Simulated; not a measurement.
# Defect states of C on the P site (charge -1) in GaP, part 2 of 2

Where do the states of C on the P site (charge -1) in GaP lie, and how far does G0W0 move them?

LDA, HSE06 and G0W0 in a supercell, plane waves, PAW. Known limits of the many-body steps: not at the basis limit; charged cell, levels uncorrected; no spin-orbit coupling.

So far. Step 3 (The perfect supercell: G0W0): The gap on the mesh goes from 1.50 eV to 1.99 eV, a correction of +0.49 eV. Between the two edge states, bare exchange in place of the xc potential would open the gap by 5.58 eV, and correlation takes back 5.08 eV. Step 4 (The perfect supercell: HSE06): The gap stands +0.79 eV against LDA.

### 7. The defect cell: G0W0, 2×2×2 mesh, 770 empty bands, screening to 90 eV, PAW set soft_1 files

This step: G0W0 on LDA, plane waves, PAW; PAW set soft_1.

input.yaml

```yaml
crystal:
  lattice:
    - [-5.4505, 5.4505, -5.4505]
    - [5.4505, 5.4505, 5.4505]
    - [5.4505, -5.4505, -5.4505]
  atoms:
    - { symbol: Ga, position: [0.0, 0.0344801406, 0.0] }
    - { symbol: Ga, position: [0.2155198594, 0.4655198594, 0.2155198594] }
    - { symbol: Ga, position: [0.4984339876, -0.004512702, 0.4984339876] }
    - { symbol: Ga, position: [0.7529466896, 0.504512702, 0.7529466896] }
    - { symbol: Ga, position: [0.7844801406, 0.25, 0.0] }
    - { symbol: Ga, position: [0.0, 0.7515660124, 0.2470533104] }
    - { symbol: Ga, position: [0.2470533104, 0.25, 0.5015660124] }
    - { symbol: Ga, position: [0.4984339876, 0.7484339876, 0.745487298] }
    - { symbol: Ga, position: [0.5015660124, 0.4970533104, 0.0] }
    - { symbol: Ga, position: [0.7529466896, 0.0029466896, 0.254512702] }
    - { symbol: Ga, position: [0.0, 0.4970533104, 0.5015660124] }
    - { symbol: Ga, position: [0.254512702, 0.0029466896, 0.7529466896] }
    - { symbol: Ga, position: [0.2470533104, 0.7515660124, 0.0] }
    - { symbol: Ga, position: [0.5015660124, 0.25, 0.2470533104] }
    - { symbol: Ga, position: [0.745487298, 0.7484339876, 0.4984339876] }
    - { symbol: Ga, position: [0.0, 0.25, 0.7844801406] }
    - { symbol: C, position: [0.0, 0.25, 0.0] }
    - { symbol: P, position: [0.2464903815, 0.7417395431, 0.2464903815] }
    - { symbol: P, position: [0.5, 0.25, 0.5] }
    - { symbol: P, position: [0.7547508384, 0.7582604569, 0.7547508384] }
    - { symbol: P, position: [0.7535096185, 0.4952491616, 0.0] }
    - { symbol: P, position: [0.0, 0.0035096185, 0.2452491616] }
    - { symbol: P, position: [0.2464903815, 0.4964903815, 0.4917395431] }
    - { symbol: P, position: [0.5082604569, 0.0047508384, 0.7547508384] }
    - { symbol: P, position: [0.5, 0.75, 0.0] }
    - { symbol: P, position: [0.7535096185, 0.25, 0.2452491616] }
    - { symbol: P, position: [0.0, 0.75, 0.5] }
    - { symbol: P, position: [0.2452491616, 0.25, 0.7535096185] }
    - { symbol: P, position: [0.2452491616, 0.0035096185, 0.0] }
    - { symbol: P, position: [0.4917395431, 0.4964903815, 0.2464903815] }
    - { symbol: P, position: [0.7547508384, 0.0047508384, 0.5082604569] }
    - { symbol: P, position: [0.0, 0.4952491616, 0.7535096185] }
total_charge: -1
kpoints:
  mp_grid: { grid: [2, 2, 2] }
hamiltonian:
  xc: lda
  pseudopotentials: { kind: paw, paw: { folder: soft_1 }, xc_functional: pbe }
scf:
  occupations: { method: fixed }
gw:
  n_empty_bands: 770
  ecut_chi: 90.0
  qp_bands: [v5, c5]
  screening: { model: contour_deformation }
```

The run is started by

```sh
$ dft run input.yaml --threads 4 --pin off --max-ram 17510MiB --backend cpu --events-out ev --progress --plain --runs-dir out
```

Numbers of over 12 decimals in the logs are rounded to 6 here.

What it wrote:

```text
[...]
Crystal: 32 atoms, lattice volume = 647.693 Å³
Basis set: ecut = 420 eV, 12623 PW (Γ)
Bands: 176, of which v1, the nominal top of the filled ones, is band 144 counted from 1 (143 counted from 0)
Symmetry: 24 space group operations
[...]
k-points: 3 of 8
[...]
SCF iter   1: F=—  HF=-70450.946438 eV  |F-HF|=—  |Δ(HF+E_count)|=         —  Δρ=4.27e-2  dr2=1.35e1  ethr=3.10e-3  ⟨swp⟩=6.0  Hψ=1681  notcnv=0  defer=82
[...]
SCF iter  11: F=-70447.461552 eV  HF=-70447.461552 eV  |F-HF|=7.70e-9  |Δ(HF+E_count)|=   6.85e-8  Δρ=1.16e-6  dr2=1.08e-8  ethr=2.79e-11  ⟨swp⟩=3.0  Hψ=1401  notcnv=0
SCF 1 converged in 11 iterations: F = -70447.461552 eV  dr2 = 1.08e-8
[...]
G₀W₀ screening: q 1/3
[... further progress lines ...]
[...]
SCF converged after 11 iterations
Free energy (F): -70447.461552 eV
[...]
Internal energy: -70447.461552 eV  (E = F + TS)
E sigma→0 (E₀):  -70447.461552 eV
Fermi energy:    6.694239 eV
[...]
--- Band table (eV) ---
  k-point 0: bands = [... 140 lower, 5.6392, 6.6942, 6.6942, 6.6942, 8.0019, 8.0762, 8.0762, 8.3728, ... 28 higher]
  k-point 1: bands = [... 140 lower, 5.3767, 5.3841, 6.4099, 6.4582, 8.6292, 8.7776, 9.1046, 9.1208, ... 28 higher]
  k-point 2: bands = [... 140 lower, 5.5988, 5.5988, 5.7098, 5.7098, 7.9621, 8.1954, 8.1954, 8.1954, ... 28 higher]
[...]
0   140      5.6392   -16.2932     1.7438   -14.4047  0.7490     5.4942     5.4945  root
     0   141      5.6392   -16.2932     1.7438   -14.4047  0.7490     5.4942     5.4945  root
     0   142      6.6942   -17.0557     1.4321   -15.5377  0.7548     6.6083     6.6084  root
     0   143      6.6942   -17.0557     1.4321   -15.5377  0.7548     6.6083     6.6084  root
     0   144      6.6942   -17.0557     1.4321   -15.5377  0.7548     6.6083     6.6084  root
     0   145      8.0019   -10.0574    -3.7693   -14.5514  0.7702     8.7383     8.7265  root
     0   146      8.0762    -6.9783    -3.6629   -11.0164  0.7826     8.4540     8.4514  root
     0   147      8.0762    -6.9783    -3.6629   -11.0164  0.7826     8.4540     8.4514  root
     0   148      8.3728    -7.9479    -3.7453   -12.2381  0.7751     8.9240     8.9178  root
     0   149      8.3728    -7.9479    -3.7453   -12.2381  0.7751     8.9240     8.9178  root
     1   140      5.3636   -16.1853     1.8161   -14.2151  0.7475     5.2091     5.2096  root
     1   141      5.3767   -16.0628     1.7291   -14.2010  0.7483     5.2437     5.2440  root
     1   142      5.3841   -15.9567     1.7165   -14.1260  0.7481     5.2697     5.2699  root
     1   143      6.4099   -17.0160     1.5456   -15.3960  0.7527     6.3354     6.3355  root
[...]
2   145      7.9621    -9.5576    -3.6474   -13.8908  0.7719     8.6580     8.6479  root
     2   146      8.1954    -9.4252    -3.7336   -13.8702  0.7732     8.9180     8.9067  root
     2   147      8.1954    -9.4252    -3.7336   -13.8702  0.7732     8.9180     8.9067  root
     2   148      8.1954    -9.4252    -3.7336   -13.8702  0.7732     8.9180     8.9067  root
     2   149      8.7521    -7.6646    -3.8036   -12.0362  0.7751     9.3270     9.3201  root
```

Run time: 12 min. Hardware: 4 threads of Arm Neoverse V1, shared host; peak memory 7.2 GiB; 46 min of CPU time.

This step gave:

```yaml
bands_summed: 914
rpa_eps_infinity_on_this_mesh_eigenvalues: 13.66, 13.66, 13.66
plane_waves_in_the_screening_matrix: 1253
q_points_in_the_mesh: 8
g0w0_highest_filled_to_lowest_empty_level: 1.843 eV
k_of_the_highest_filled_level: 0, 0, 0
k_of_the_lowest_empty_level: 0, 0, 0
the_same_at_the_start: 1.268 eV
z_of_the_highest_filled_level: 0.7548
z_of_the_lowest_empty_level: 0.7826
least_direct_g0w0_gap_on_the_computed_points: 1.843 eV
```

The gap on the mesh goes from 1.27 eV to 1.84 eV, a correction of +0.58 eV, though a band edge has moved to another state.

Limits: finite bands, cutoff and mesh; charged cell, levels uncorrected; no spin-orbit coupling. v1 is the top filled band, c1 the lowest empty one. Levels before and after the correction, in eV, zero at the valence-band top of each column:

```tsv
	conduction bottom	valence top
Kohn-Sham	1.27	0.00
G0W0	1.84	0.00
```

```tsv
	level	occupation	energy (eV)
Kohn-Sham	Γ v5-v4	2	-1.055
Kohn-Sham	Γ v3-v1	2	0.000
Kohn-Sham	Γ c1	0	1.308
Kohn-Sham	Γ c2-c3	0	1.382
Kohn-Sham	Γ c4-c5	0	1.679
G0W0	Γ v5-v4	2	-1.114
G0W0	Γ v3-v1	2	0.000
G0W0	Γ c1	0	2.118
G0W0	Γ c2-c3	0	1.843
G0W0	Γ c4-c5	0	2.309
```

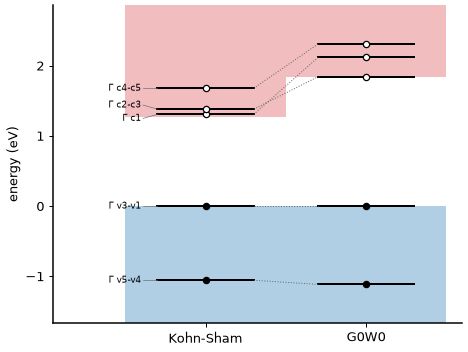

Levels before and after the correction. Shaded: valence and conduction bands. Filled marks are occupied levels, open marks empty ones.

### 8. The defect cell: HSE06

This step: DFT, HSE06, plane waves, PAW; PAW set soft_1.

input.yaml, as its differences from that of step 7:

```diff
@@ -42,10 +42,8 @@
 hamiltonian:
-  xc: lda
-  pseudopotentials: { kind: paw, paw: { folder: soft_1 }, xc_functional: pbe }
+  xc: hse06
+  pseudopotentials: { kind: paw, paw: { folder: soft_1 } }
 scf:
   occupations: { method: fixed }
-gw:
-  n_empty_bands: 770
-  ecut_chi: 90.0
-  qp_bands: [v5, c5]
-  screening: { model: contour_deformation }
+  n_extra_bands: 7
+output:
+  eigenvalues: true
```

What it wrote:

```text
[...]
Crystal: 32 atoms, lattice volume = 647.693 Å³
Basis set: ecut = 420 eV, 12623 PW (Γ)
Bands: 151, of which v1, the nominal top of the filled ones, is band 144 counted from 1 (143 counted from 0)
Symmetry: 24 space group operations
[...]
k-points: 3 of 8
[...]
SCF iter   1: F=—  HF=-72120.539733 eV  |F-HF|=—  |Δ(HF+E_count)|=         —  Δρ=4.40e-2  dr2=1.48e1  ethr=1.00e-1  ⟨swp⟩=4.7  Hψ=1393  notcnv=0
[...]
SCF iter   7: F=-72118.607010 eV  HF=-72118.606948 eV  |F-HF|=6.19e-5  |Δ(HF+E_count)|=   1.40e-4  Δρ=2.22e-4  dr2=1.72e-4  ethr=9.00e-7  ⟨swp⟩=4.3  Hψ=1247  notcnv=0
SCF 1 stopped early in 7 iterations: F = -72118.607010 eV  dr2 = 1.72e-4
[...]
Frozen-core exchange: fock
SCF iter   1: F=—  HF=-72134.944734 eV  |F-HF|=—  |Δ(HF+E_count)|=         —  Δρ=1.42e-2  dr2=5.33e-1  ethr=5.97e-7  ⟨swp⟩=9.3  Hψ=3235  notcnv=0
[...]
SCF iter   5: F=-72134.857069 eV  HF=-72134.857069 eV  |F-HF|=3.83e-8  |Δ(HF+E_count)|=   1.17e-6  Δρ=3.26e-6  dr2=7.84e-8  ethr=3.68e-11  ⟨swp⟩=5.3  Hψ=1874  notcnv=0  defer=10
SCF 3 converged in 5 iterations: F = -72134.857069 eV  dr2 = 7.84e-8
[...]
the search or the solves at the SCF's close seem to have found levels that the self-consistency loop had missed (the run counts 1). By its estimate they hold under 1e-12 electrons; where the run keeps them, the occupations were computed again with them
[...]
Free energy (F): -72134.857065 eV
Frozen-core exchange: fock
[...]
Internal energy: -72134.857065 eV  (E = F + TS)
E sigma→0 (E₀):  -72134.857065 eV
Fermi energy:    6.505485 eV
[...]
--- Band table (eV) ---
  k-point 0: bands = [... 140 lower, 5.3722, 6.5055, 6.5055, 6.5055, 8.6661, 8.6661, 8.7626, 9.0627, ... 3 higher]
  k-point 1: bands = [... 140 lower, 5.1324, 5.1500, 6.2090, 6.2523, 9.3081, 9.4474, 9.8585, 9.8881, ... 3 higher]
  k-point 2: bands = [... 140 lower, 5.3269, 5.3269, 5.4430, 5.4430, 8.7338, 9.0042, 9.0042, 9.0042, ... 3 higher]
```

Run time: 2.6 min. Hardware: 4 threads; peak memory 6.3 GiB.

This step gave:

* highest filled to lowest empty level: 2.161 eV
* highest filled level at: k = Γ
* lowest empty level at: k = Γ
* least direct gap: 2.161 eV
* exact-exchange fraction: 0.25

The gap stands +0.89 eV against LDA, and the conduction bottom moves to Γ.

### 9. Levels and corrections

Bands near the gap of the defect cell: share of density within 3 Å of the centre, width over the mesh, and mean G0W0 correction less that of v1. Within a degenerate set only the sum of the shares has meaning.

```tsv
band	share near centre	LDA width (eV)	mean correction (eV)	Z
v5	0.11	0.28	−0.04	0.75
v4	0.19	0.26	−0.03	0.75
v3	0.16	1.31	−0.004	0.75
v2	0.20	0.98	+0.01	0.75
v1	0.07	0.98	+0.00	0.75
c1	0.26	0.67	+0.75	0.77
c2	0.11	0.70	+0.63	0.78
c3	0.23	1.03	+0.69	0.77
c4	0.25	0.93	+0.75	0.77
c5	0.13	0.79	+0.70	0.77
```

```tsv
level	gap, perfect (eV)	highest filled to lowest empty, defect cell (eV)
LDA	1.50	1.27
HSE06	2.29	2.16
G0W0	1.99	1.84
```

### 10. What came out

- LDA, defect cell: 1.27 eV
- HSE06, defect cell: 2.16 eV
- G0W0, defect cell: 1.84 eV
- G0W0, perfect cell: 1.99 eV
- supercell: 32 atoms, 2×2×2 mesh
- known limits: not at the basis limit; charged cell, levels uncorrected; no spin-orbit coupling

In words: No band shown gathers strongly near the centre, so the defect puts no clear level into the gap. G0W0 opens the host gap by +0.49 eV and the separation of highest filled and lowest empty level in the defect cell by +0.58 eV. Levels are vertical, at one geometry; charge transition levels would need relaxation in each state. The cell is charged and its levels carry no finite-size correction. The many-body steps are scalar-relativistic: spin-orbit coupling is not in them.

[Paths, hosts, dates, memory and timing lines, banners, echoed tables and standing remarks are left out of the program output.]

[Logs are printed without paths, hosts, clocks, repeated set-up lines and the standing remarks that a program may print on its own settings, such as how far it seeks lower states.]

[Runs of the session that timed out or met a known fault of the program may be left out.]

[Cells called generated may have been cut or substituted from an entry of the Crystallography Open Database or the Materials Project.]

[Hosts, paths, dates, database ids (printed as entryN), source tags and the programs' standing remarks are cut or masked in the printed files.]
